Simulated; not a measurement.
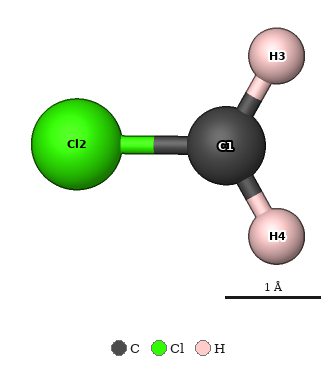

Figure 1. The structure as given in the input (ball-and-stick view, seen on its broad side; atoms are numbered from 1 in the order of the input). Bond lengths as drawn: C–Cl 1.58 Å and C–H 1.09 Å.

## CH2Cl (charge +1): single-point calculation

- system: CH2Cl, charge +1, SMILES [CH2+]Cl
- method: RKS PBE0-D4/def2-TZVPP

The geometry is a minimum found at another level. The geometry comes from this level: PBE0-D4/def2-TZVP.

## Input
```yaml
crystal:
  periodic: [false, false, false]
  atoms:
    - {symbol: C, position_ang: [-0.117579, -0.011861, -0.052423]}
    - {symbol: Cl, position_ang: [1.323938, 0.133519, 0.590245]}
    - {symbol: H, position_ang: [-0.663145, -0.949668, 0.066652]}
    - {symbol: H, position_ang: [-0.543214, 0.828000, -0.604484]}
basis:
  gaussian: {orbitals: def2-TZVPP}
total_charge: 1
hamiltonian: {xc: pbe0, dispersion: d4}
output: {orbitals: {seedname: orbitals}}
```

Machine: 2 threads of Arm Neoverse V2, 23 GiB of memory available, shared host.

Run as:
```bash
dft run in.yaml --threads 2 --pin off --events-out ev --progress --plain --max-ram 4352MiB
```

## What the program printed
```
Functional definition: PBE0
  name "PBE0"
  cite "Adamo & Barone, J. Chem. Phys. 110, 6158 (1999) doi:10.1063/1.478522"
  cite "Perdew, Burke & Ernzerhof, Phys. Rev. Lett. 77, 3865 (1996) doi:10.1103/PhysRevLett.77.3865"
  parent pbe
  parameter a = 0.25
  parameter kappa = 0.804
  parameter beta = 0.06672455060314922
  exchange = (1 - a)*pbe_x(kappa = kappa, mu = beta*pi^2/3) + a*exact_x
  correlation = pbe_c(beta = beta)
623 factors; their error is unknown
mean field evaluation 1: about -13573.2599 eV, gradient 4.2e1 eV
mean field evaluation 2: about -13570.4187 eV, gradient 5.2e1 eV
mean field evaluation 4: about -13577.0470 eV, gradient 1.9e0 eV
mean field evaluation 8: about -13577.0830 eV, gradient 3.6e-2 eV
mean field -13577.08296051 eV, -498.9485959214 hartree, gradient 4.8e-5 eV, S^2 0.000000; 0 other end points of the search recorded, 0 dependent functions left out
reference -13577.08298014 eV, -498.9485966429 hartree; 12, 12 occupied and 89, 89 virtual orbitals, 623 factors
Total energy: -13577.10707026 eV, -498.9494819384 hartree
```

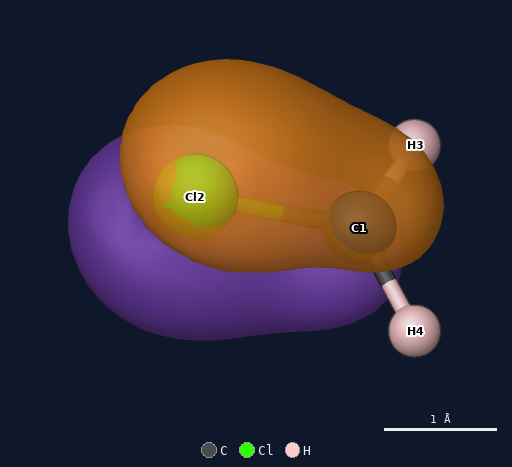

Figure 2. The HOMO−1 at ±0.15 Å⁻³ᐟ² (orange and purple are the two phases), seen at a tilt. Its energy is −18.99 eV.

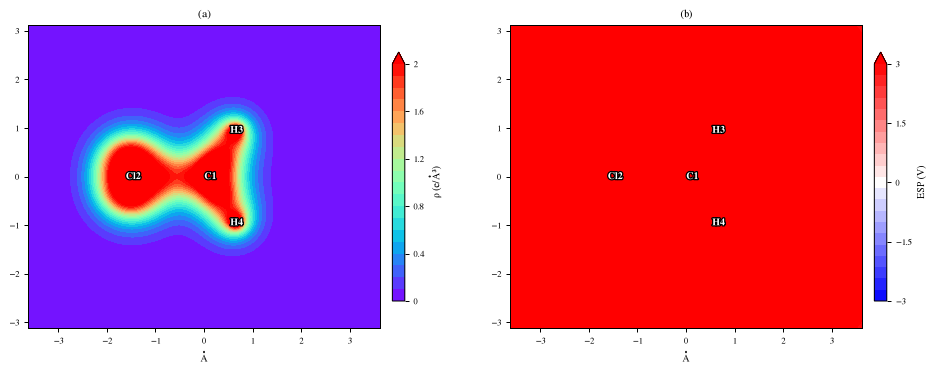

Figure 3. (a) electron density; (b) molecular electrostatic potential on the molecular plane. The section cuts through C, Cl and H sites. C–H (1.09 Å): ρ at the midpoint is about 2.2 e/Å³. The potential has no marked negative region in this plane.

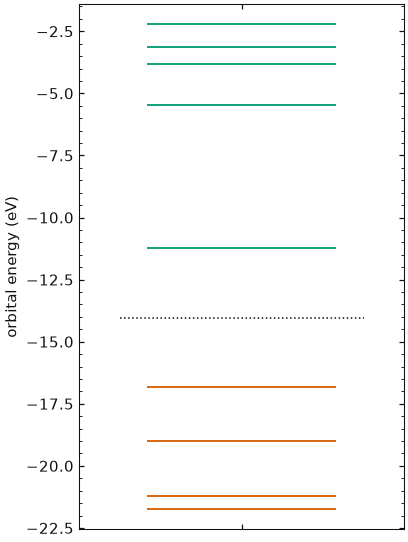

Figure 4. Orbital energies near the frontier; the dotted line parts filled from empty levels, and levels within 0.02 eV of each other stand side by side. Highest filled −16.82 eV, lowest empty −11.24 eV, 5.58 eV apart.

## Summary

```json
{"quantity": "outcome", "value": "converged"}
{"quantity": "total energy", "value": "−13577.1071 eV"}
{"quantity": "mean-field energy", "value": "−13577.0830 eV"}
{"quantity": "dispersion energy", "value": "−0.0241 eV"}
{"quantity": "SCF solution under orbital rotations", "value": "stable"}
{"quantity": "HOMO", "value": "−16.82 eV"}
{"quantity": "LUMO", "value": "−11.24 eV"}
{"quantity": "wall time", "value": "0.55 s (CPU time 0.92 s)"}
{"quantity": "peak memory", "value": "0.13 GiB"}
```
